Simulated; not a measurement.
# CaCd: biaxial against axial strain

This session takes CaCd and sets out to map the energy over biaxial and axial strain.

Method: DFT r2SCAN, scalar-relativistic, plane waves, PAW.

1 further run of the same task is left out (it didn't finish).

## 1. Starting point

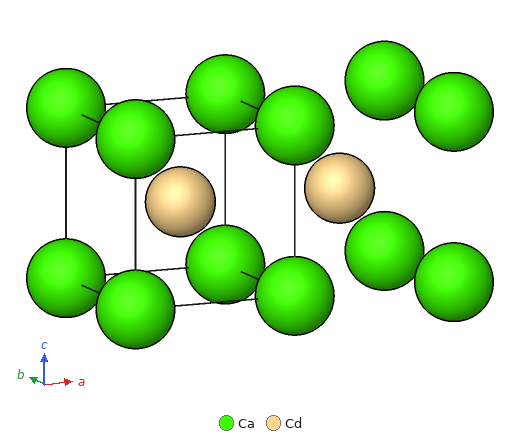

The starting structure, seen slightly off an axis (calcium green, cadmium orange). 2×1×1 cells are drawn. Atoms on the faces are drawn again on the opposite ones.

Structure file:

```xyz
2
Lattice="3.8093 0.0000 0.0000 0.0000 3.8093 0.0000 0.0000 0.0000 3.8093" Properties=species:S:1:pos:R:3 pbc="T T T"
Ca    0.0000    0.0000    0.0000
Cd    1.9046    1.9046    1.9046
```

Source of the structure: the Materials Project (structure only).

## 2. Probe: one point at the start

input.yaml

```yaml
crystal:
  lattice:
    - [3.80926031, 0.0, 0.0]
    - [0.0, 3.80926031, 0.0]
    - [0.0, 0.0, 3.80926031]
  atoms:
    - { symbol: Ca, position: [0.0, 0.0, 0.0] }
    - { symbol: Cd, position: [0.5, 0.5, 0.5] }
basis:
  ecutwfc: 500
kpoints:
  mp_grid: { grid: [6, 6, 6] }
hamiltonian:
  xc: r2scan
scf:
  occupations: { method: gaussian, width: 0.1 }
output:
  forces: true
  stress: true
  eigenvalues: true
```

Launch:

```bash
dft run input.yaml --threads 1 --pin off --max-ram 1228MiB --backend cpu --events-out ev --progress --plain --runs-dir out
```

The program printed, shortened:

```text
[...]
SCF converged after 7 iterations
Free energy (F): -10090.560189 eV
[...]
E sigma→0 (E₀):  -10090.549811 eV
Entropy (-TS):   -0.020756 eV (-10.378 meV/atom)
Fermi energy:    9.437742 eV
[...]
--- Forces (eV/Å), atoms counted from 1 ---
  atom   1  Ca    -0.00000000     0.00000000    -0.00000000
  atom   2  Cd     0.00000000     0.00000000     0.00000000
[...]
--- Stress (GPa, compression-positive) ---
        0.645498       0.000000       0.000000
        0.000000       0.645498       0.000000
        0.000000       0.000000       0.645498
  P = ⅓ Tr σ = 0.6455 GPa (6.455 kbar)
--- Band table (eV; the first three rows and the last of 20) ---
  k-point 0: bands = ["-96.1465", "-56.2651", "-56.2651", "-56.2651", "-33.6701", "-13.7586", "-13.7586", "-13.7586", "0.3451", "0.3451", "0.5961", "0.5961", "0.5961", "2.8585", "11.2325", "11.2325", "14.0139", "14.0139", "14.0139"]
[...]
```

It took 5.3 s on 1 thread of an Arm CPU, shared host; peak memory 0.41 GiB.

The cell is taken as given, not relaxed at this level.

## 3. Zero of the scan

Edit input.yaml of step 2 so:

```diff
@@ -11,3 +11,3 @@
 kpoints:
-  mp_grid: { grid: [6, 6, 6] }
+  mp_grid: { grid: [12, 12, 12] }
 hamiltonian:
@@ -15,3 +15,3 @@
 scf:
-  occupations: { method: gaussian, width: 0.1 }
+  occupations: { method: gaussian, width: 0.15 }
 output:
```

Launch:

```bash
dft run input.yaml --threads 1 --pin off --max-ram 1228MiB --backend cpu --events-out ev --progress --plain --runs-dir out
```

The program printed, shortened:

```text
Warning: RAYON_NUM_THREADS=1 ignored (pool sized by the plan → 1); use --threads N
[...]
Pseudopotentials: kind: paw
Pseudopotential: Ca, paw, valence charge 10, recommended cutoff 500 eV (meta_gga), Ca.paw
Pseudopotential: Cd, paw, valence charge 20, recommended cutoff 500 eV (meta_gga), Cd.paw
Functional definition: r2SCAN
[...]
Crystal: 2 atoms, lattice volume = 55.274 Å³
Basis set: ecut = 500 eV, 1365 PW (Γ), exchange–correlation on 120×120×120 points (64 copies of the dense FFT grid, shifted against one another)
Bands: 19, of which v1, the nominal top of the filled ones, is band 15 counted from 1 (14 counted from 0)
Symmetry: 48 space group operations
Space group: Pm-3m (ITA 221), of the structure as read, at distance tolerance 3.8e-5 Å
k-points: 84 of 1728
[...]
SCF iter   1: F=—  HF=-10090.568227 eV  |F-HF|=—  |Δ(HF+E_count)|=         —  Δρ=5.72e-3  dr2=2.08e-2  dr2_τ=5.95e-3  ethr=1.77e-3  ⟨swp⟩=5.9  Hψ=7949  notcnv=0
[...]
SCF iter   8: F=-10090.609185 eV  HF=-10090.609185 eV  |F-HF|=2.01e-8  |Δ(HF+E_count)|=   2.78e-7  Δρ=3.78e-6  dr2=1.49e-8  dr2_τ=2.65e-10  ethr=3.33e-10  ⟨swp⟩=5.0  Hψ=6098  notcnv=0
[...]
SCF converged after 8 iterations
Free energy (F): -10090.609185 eV
[...]
E sigma→0 (E₀):  -10090.602771 eV
Entropy (-TS):   -0.012827 eV (-6.414 meV/atom)
Fermi energy:    9.478811 eV
[...]
--- Forces (eV/Å), atoms counted from 1 ---
  atom   1  Ca    -0.00000000    -0.00000000     0.00000000
  atom   2  Cd     0.00000000    -0.00000000     0.00000000
[...]
--- Stress (GPa, compression-positive) ---
        0.236662      -0.000000       0.000000
       -0.000000       0.236662       0.000000
        0.000000       0.000000       0.236662
  P = ⅓ Tr σ = 0.2367 GPa (2.367 kbar)
--- Band table (eV; the first three rows and the last of 84) ---
  k-point 0: bands = ["-96.1465", "-56.2642", "-56.2642", "-56.2642", "-33.6849", "-13.7736", "-13.7736", "-13.7736", "0.3490", "0.3490", "0.5997", "0.5997", "0.5997", "2.8652", "11.2431", "11.2431", "14.0119", "14.0119", "14.0119"]
[...]
```

Wall time 16 s (1 thread of an Arm CPU, shared host); peak memory 0.49 GiB.

Reference values: F = -10090.6092 eV; pressure 0.24 GPa; largest force 0.000 eV/Å; gap on the mesh none (metal).

## 4. The scan: biaxial against axial strain

The cell is strained by p along both x and y and by q along z, with fractional coordinates fixed.

## 5. p = -0.050, q = -0.050

Edit input.yaml of step 3 so:

```diff
@@ -2,5 +2,5 @@
   lattice:
-    - [3.80926031, 0.0, 0.0]
-    - [0.0, 3.80926031, 0.0]
-    - [0.0, 0.0, 3.80926031]
+    - [3.6187972945, 0.0, 0.0]
+    - [0.0, 3.6187972945, 0.0]
+    - [0.0, 0.0, 3.6187972945]
   atoms:
```

Launch:

```bash
dft run input.yaml --threads 1 --pin off --max-ram 1228MiB --backend cpu --events-out ev --progress --plain --runs-dir out
```

The program printed, shortened:

```text
Warning: RAYON_NUM_THREADS=1 ignored (pool sized by the plan → 1); use --threads N
[...]
[... 4 set-up lines as earlier in the session ...]
[...]
Crystal: 2 atoms, lattice volume = 47.391 Å³
Basis set: ecut = 500 eV, 1213 PW (Γ), exchange–correlation on 108×108×108 points (64 copies of the dense FFT grid, shifted against one another)
Bands: 19, of which v1, the nominal top of the filled ones, is band 15 counted from 1 (14 counted from 0)
[... 1 set-up line as earlier in the session ...]
Space group: Pm-3m (ITA 221), of the structure as read, at distance tolerance 3.6e-5 Å
k-points: 84 of 1728
[...]
SCF iter   1: F=—  HF=-10090.372731 eV  |F-HF|=—  |Δ(HF+E_count)|=         —  Δρ=5.91e-3  dr2=1.79e-2  dr2_τ=7.62e-3  ethr=1.77e-3  ⟨swp⟩=6.1  Hψ=8076  notcnv=0
[...]
SCF iter   8: F=-10090.434571 eV  HF=-10090.434571 eV  |F-HF|=1.77e-8  |Δ(HF+E_count)|=   2.74e-7  Δρ=3.84e-6  dr2=9.86e-9  dr2_τ=2.41e-10  ethr=3.33e-10  ⟨swp⟩=5.6  Hψ=6448  notcnv=0
[...]
SCF converged after 8 iterations
Free energy (F): -10090.434571 eV
[...]
E sigma→0 (E₀):  -10090.428831 eV
Entropy (-TS):   -0.011481 eV (-5.741 meV/atom)
Fermi energy:    11.453109 eV
[...]
--- Forces (eV/Å), atoms counted from 1 ---
  atom   1  Ca    -0.00000000     0.00000000     0.00000000
  atom   2  Cd     0.00000000     0.00000000     0.00000000
[...]
--- Stress (GPa, compression-positive) ---
        7.826668       0.000000       0.000000
        0.000000       7.826668       0.000000
        0.000000       0.000000       7.826668
  P = ⅓ Tr σ = 7.8267 GPa (78.267 kbar)
--- Band table (eV; the first three rows and the last of 84) ---
  k-point 0: bands = ["-94.3457", "-54.4582", "-54.4582", "-54.4582", "-31.2946", "-11.3916", "-11.3916", "-11.3916", "2.0253", "2.0253", "2.4092", "2.4092", "2.4092", "4.2886", "13.2779", "13.2779", "16.6181", "16.6181", "16.6181"]
[...]
```

Wall time 15 s (1 thread of an Arm CPU, shared host); peak memory 0.43 GiB.

## 6. At p = -0.050, q = 0.000

Edit input.yaml of step 5 so:

```diff
@@ -4,3 +4,3 @@
     - [0.0, 3.6187972945, 0.0]
-    - [0.0, 0.0, 3.6187972945]
+    - [0.0, 0.0, 3.80926031]
   atoms:
```

Launch:

```bash
dft run input.yaml --threads 1 --pin off --max-ram 1228MiB --backend cpu --events-out ev --progress --plain --runs-dir out
```

The program printed, shortened:

```text
Warning: RAYON_NUM_THREADS=1 ignored (pool sized by the plan → 1); use --threads N
[...]
[... 4 set-up lines as earlier in the session ...]
[...]
Crystal: 2 atoms, lattice volume = 49.885 Å³
Basis set: ecut = 500 eV, 1277 PW (Γ), exchange–correlation on 108×108×120 points (64 copies of the dense FFT grid, shifted against one another)
Bands: 19, of which v1, the nominal top of the filled ones, is band 15 counted from 1 (14 counted from 0)
Symmetry: 16 space group operations
Space group: P4/mmm (ITA 123), of the structure as read, at distance tolerance 3.7e-5 Å
k-points: 196 of 1728
[...]
SCF iter   1: F=—  HF=-10090.472158 eV  |F-HF|=—  |Δ(HF+E_count)|=         —  Δρ=5.85e-3  dr2=1.91e-2  dr2_τ=6.91e-3  ethr=1.77e-3  ⟨swp⟩=6.2  Hψ=18983  notcnv=0
[...]
SCF iter   8: F=-10090.525766 eV  HF=-10090.525766 eV  |F-HF|=2.02e-8  |Δ(HF+E_count)|=   2.60e-7  Δρ=3.96e-6  dr2=1.25e-8  dr2_τ=2.61e-10  ethr=3.33e-10  ⟨swp⟩=5.5  Hψ=14700  notcnv=0
[...]
SCF converged after 8 iterations
Free energy (F): -10090.525766 eV
[...]
E sigma→0 (E₀):  -10090.519854 eV
Entropy (-TS):   -0.011825 eV (-5.913 meV/atom)
Fermi energy:    10.747490 eV
[...]
--- Forces (eV/Å), atoms counted from 1 ---
  atom   1  Ca     0.00000000    -0.00000000     0.00000000
  atom   2  Cd     0.00000000    -0.00000000     0.00000000
[...]
--- Stress (GPa, compression-positive) ---
        5.141811       0.000000       0.000000
        0.000000       5.141811       0.000000
        0.000000       0.000000       4.089437
  P = ⅓ Tr σ = 4.7910 GPa (47.910 kbar)
--- Band table (eV; the first three rows and the last of 196) ---
  k-point 0: bands = ["-94.9702", "-55.0872", "-55.0829", "-55.0829", "-32.1237", "-12.2315", "-12.2098", "-12.2098", "1.4298", "1.4599", "1.7701", "1.7701", "1.8119", "3.7818", "12.5113", "12.5909", "14.9612", "15.7071", "15.7071"]
[...]
```

It took 33 s on 1 thread of an Arm CPU, shared host; peak memory 0.54 GiB.

## 7. p = -0.050, q = 0.050

Edit input.yaml of step 6 so:

```diff
@@ -4,3 +4,3 @@
     - [0.0, 3.6187972945, 0.0]
-    - [0.0, 0.0, 3.80926031]
+    - [0.0, 0.0, 3.9997233255]
   atoms:
```

Launch:

```bash
dft run input.yaml --threads 1 --pin off --max-ram 1228MiB --backend cpu --events-out ev --progress --plain --runs-dir out
```

The program printed, shortened:

```text
[...]
SCF converged after 7 iterations
Free energy (F): -10090.565519 eV
[...]
E sigma→0 (E₀):  -10090.559332 eV
Entropy (-TS):   -0.012375 eV (-6.187 meV/atom)
Fermi energy:    10.106578 eV
[...]
--- Forces (eV/Å), atoms counted from 1 ---
  atom   1  Ca     0.00000000     0.00000000     0.00000000
  atom   2  Cd     0.00000000     0.00000000     0.00000000
[...]
--- Stress (GPa, compression-positive) ---
        3.036598       0.000000       0.000000
        0.000000       3.036598       0.000000
        0.000000       0.000000       1.127371
  P = ⅓ Tr σ = 2.4002 GPa (24.002 kbar)
--- Band table (eV; the first three rows and the last of 196) ---
  k-point 0: bands = ["-95.5348", "-55.6555", "-55.6482", "-55.6482", "-32.8898", "-13.0022", "-12.9645", "-12.9645", "0.8874", "0.9380", "1.1992", "1.1992", "1.2678", "3.3285", "11.7689", "11.9534", "13.5050", "14.8885", "14.8885"]
[...]
```

Wall time 30 s (1 thread of an Arm CPU, shared host); peak memory 0.55 GiB.

## 8. p = 0.000, q = -0.050

Edit input.yaml of step 7 so:

```diff
@@ -2,5 +2,5 @@
   lattice:
-    - [3.6187972945, 0.0, 0.0]
-    - [0.0, 3.6187972945, 0.0]
-    - [0.0, 0.0, 3.9997233255]
+    - [3.80926031, 0.0, 0.0]
+    - [0.0, 3.80926031, 0.0]
+    - [0.0, 0.0, 3.6187972945]
   atoms:
```

Launch:

```bash
dft run input.yaml --threads 1 --pin off --max-ram 1228MiB --backend cpu --events-out ev --progress --plain --runs-dir out
```

The program printed, shortened:

```text
[...]
SCF converged after 8 iterations
Free energy (F): -10090.580294 eV
[...]
E sigma→0 (E₀):  -10090.574082 eV
Entropy (-TS):   -0.012424 eV (-6.212 meV/atom)
Fermi energy:    10.085009 eV
[...]
--- Forces (eV/Å), atoms counted from 1 ---
  atom   1  Ca    -0.00000000    -0.00000000     0.00000000
  atom   2  Cd     0.00000000    -0.00000000     0.00000000
[...]
--- Stress (GPa, compression-positive) ---
        1.773277       0.000000       0.000000
        0.000000       1.773277       0.000000
        0.000000       0.000000       3.335609
  P = ⅓ Tr σ = 2.2941 GPa (22.941 kbar)
--- Band table (eV; the first three rows and the last of 196) ---
  k-point 0: bands = ["-95.5699", "-55.6878", "-55.6878", "-55.6819", "-32.9207", "-13.0169", "-13.0169", "-13.0002", "0.8707", "0.9021", "1.1522", "1.1957", "1.1957", "3.3083", "11.8542", "11.8917", "14.4677", "14.4677", "14.8193"]
[...]
```

Wall time 34 s (1 thread of an Arm CPU, shared host); peak memory 0.56 GiB.

## 9. At p = 0.000, q = 0.050

Edit input.yaml of step 8 so:

```diff
@@ -4,3 +4,3 @@
     - [0.0, 3.80926031, 0.0]
-    - [0.0, 0.0, 3.6187972945]
+    - [0.0, 0.0, 3.9997233255]
   atoms:
```

Launch:

```bash
dft run input.yaml --threads 1 --pin off --max-ram 1228MiB --backend cpu --events-out ev --progress --plain --runs-dir out
```

The program printed, shortened:

```text
Warning: RAYON_NUM_THREADS=1 ignored (pool sized by the plan → 1); use --threads N
[...]
[... 4 set-up lines as earlier in the session ...]
[...]
Crystal: 2 atoms, lattice volume = 58.038 Å³
Basis set: ecut = 500 eV, 1439 PW (Γ), exchange–correlation on 120×120×120 points (64 copies of the dense FFT grid, shifted against one another)
Bands: 19, of which v1, the nominal top of the filled ones, is band 15 counted from 1 (14 counted from 0)
[... 1 set-up line as earlier in the session ...]
Space group: P4/mmm (ITA 123), of the structure as read, at distance tolerance 3.9e-5 Å
k-points: 196 of 1728
[...]
SCF iter   1: F=—  HF=-10090.558471 eV  |F-HF|=—  |Δ(HF+E_count)|=         —  Δρ=5.68e-3  dr2=2.28e-2  dr2_τ=5.61e-3  ethr=1.77e-3  ⟨swp⟩=6.1  Hψ=18627  notcnv=0
[...]
SCF iter   7: F=-10090.594621 eV  HF=-10090.594620 eV  |F-HF|=1.51e-7  |Δ(HF+E_count)|=   6.77e-7  Δρ=9.80e-6  dr2=7.97e-8  dr2_τ=1.67e-9  ethr=3.33e-10  ⟨swp⟩=6.3  Hψ=16693  notcnv=0
[...]
SCF converged after 7 iterations
Free energy (F): -10090.594621 eV
[...]
E sigma→0 (E₀):  -10090.588459 eV
Entropy (-TS):   -0.012324 eV (-6.162 meV/atom)
Fermi energy:    8.904104 eV
[...]
--- Forces (eV/Å), atoms counted from 1 ---
  atom   1  Ca    -0.00000000    -0.00000000     0.00000000
  atom   2  Cd     0.00000000     0.00000000     0.00000000
[...]
--- Stress (GPa, compression-positive) ---
       -1.049454       0.000000       0.000000
        0.000000      -1.049454       0.000000
        0.000000       0.000000      -1.844871
  P = ⅓ Tr σ = -1.3146 GPa (-13.146 kbar)
--- Band table (eV; the first three rows and the last of 196) ---
  k-point 0: bands = ["-96.6669", "-56.7881", "-56.7856", "-56.7856", "-34.3935", "-14.4848", "-14.4738", "-14.4738", "-0.1549", "-0.1326", "0.0683", "0.0683", "0.0962", "2.4679", "10.6035", "10.6717", "12.6120", "13.3654", "13.3654"]
[...]
```

Wall time 33 s (1 thread of an Arm CPU, shared host); peak memory 0.59 GiB.

## 10. Point p = 0.050, q = -0.050

Edit input.yaml of step 9 so:

```diff
@@ -2,5 +2,5 @@
   lattice:
-    - [3.80926031, 0.0, 0.0]
-    - [0.0, 3.80926031, 0.0]
-    - [0.0, 0.0, 3.9997233255]
+    - [3.9997233255, 0.0, 0.0]
+    - [0.0, 3.9997233255, 0.0]
+    - [0.0, 0.0, 3.6187972945]
   atoms:
```

Launch:

```bash
dft run input.yaml --threads 1 --pin off --max-ram 1228MiB --backend cpu --events-out ev --progress --plain --runs-dir out
```

The program printed, shortened:

```text
[...]
SCF converged after 7 iterations
Free energy (F): -10090.568323 eV
[...]
E sigma→0 (E₀):  -10090.561124 eV
Entropy (-TS):   -0.014397 eV (-7.198 meV/atom)
Fermi energy:    8.896533 eV
[...]
--- Forces (eV/Å), atoms counted from 1 ---
  atom   1  Ca    -0.00000000    -0.00000000     0.00000000
  atom   2  Cd     0.00000000     0.00000000     0.00000000
[...]
--- Stress (GPa, compression-positive) ---
       -2.145831       0.000000       0.000000
        0.000000      -2.145831       0.000000
        0.000000       0.000000       0.712585
  P = ⅓ Tr σ = -1.1930 GPa (-11.930 kbar)
--- Band table (eV; the first three rows and the last of 196) ---
  k-point 0: bands = ["-96.6338", "-56.7569", "-56.7569", "-56.7459", "-34.3696", "-14.4572", "-14.4572", "-14.4368", "-0.1477", "-0.0923", "0.0672", "0.1403", "0.1403", "2.4864", "10.6099", "10.6260", "12.6296", "12.6296", "13.2442"]
[...]
```

Run time: 30 s. Hardware: 1 thread of an Arm CPU, shared host; peak memory 0.57 GiB.

## 11. Results of the scan

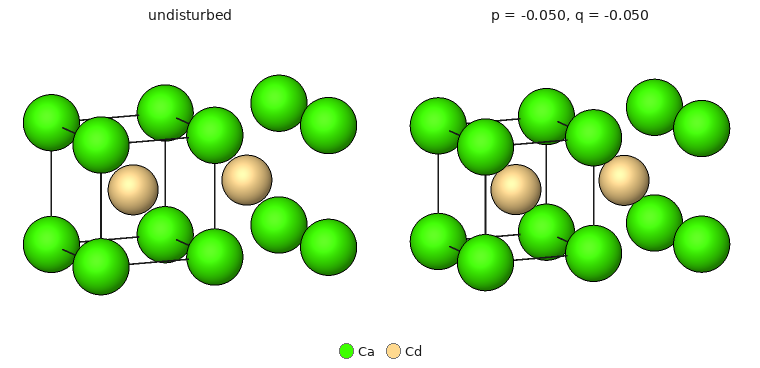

The undisturbed cell and the costliest point of the scan, at one scale, with neighbouring cells.

Energy above the undisturbed cell in meV/atom; points alike by symmetry are filled in, and a dash was not computed:

| p \ q | -0.050 | -0.025 | 0.000 | 0.025 | 0.050 |
| --- | --- | --- | --- | --- | --- |
| -0.050 | 87.3 | – | 41.7 | – | 21.8 |
| -0.025 | – | – | – | – | – |
| 0.000 | 14.4 | – | 0.0 | – | 7.3 |
| 0.025 | – | – | – | – | – |
| 0.050 | 20.4 | – | – | – | – |

Pressure in GPa:

```
 p \ q  -0.050  -0.025  0.000  0.025  0.050
-0.050     7.8       –    4.8      –    2.4
-0.025       –       –      –      –      –
 0.000     2.3       –    0.2      –   -1.3
 0.025       –       –      –      –      –
 0.050    -1.2       –      –      –      –
```

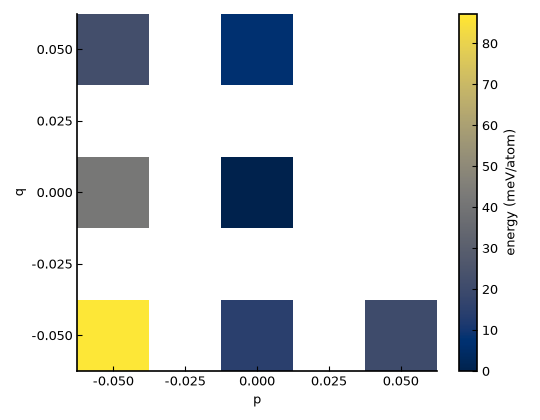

The energy map; blank cells were not computed.

## 12. Summary of results

```
                         quantity                                       value
                    highest point  87.3 meV/atom at (p, q) = (-0.050, -0.050)
lowest point away from the origin              7.3 meV/atom at (0.000, 0.050)
```

No computed point lies below the origin.
